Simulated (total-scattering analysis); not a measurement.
# Liquid Cu₃Pt: partial g(r) and coordination numbers

500 atoms of liquid Cu₃Pt at 2160 K were simulated by classical molecular dynamics, EAM universal-3 functions (Foiles, Baskes and Daw, Phys. Rev. B 33, 7983 (1986)). The density is 10.97 g/cm³. All curves are averages over 5.2 ps.

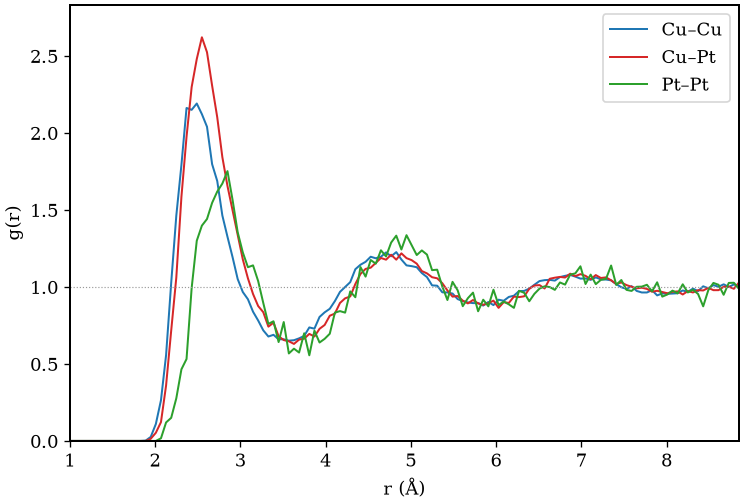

The Cu–Cu curve has its first peak at 2.49 Å and its first minimum at 3.58 Å. Counting up to there gives 9.18 Cu atoms around each Cu. g(r) doesn't fall to zero there (it stays at 0.66), so the count depends somewhat on where the shell is taken to end. At larger r the curves settle towards 1, since the order is only local. Where g is still large at the end of a shell, the count depends much on where that end is set.

| pair a–b | first peak (Å) | end of the first shell (Å) | g there | b around a | a around b |
| --- | --- | --- | --- | --- | --- |
| Cu–Cu | 2.49 | 3.58 | 0.66 | 9.18 | 9.18 |
| Cu–Pt | 2.54 | 3.64 | 0.64 | 3.53 | 10.59 |
| Pt–Pt | 2.77 | 3.64 | 0.60 | 2.80 | 2.80 |

The run (LAMMPS, dynamics of 29022 steps in all, Cu3Pt, 500 atoms) took 24 s on 1 thread of AMD EPYC 7R43 (Zen 3), shared host.
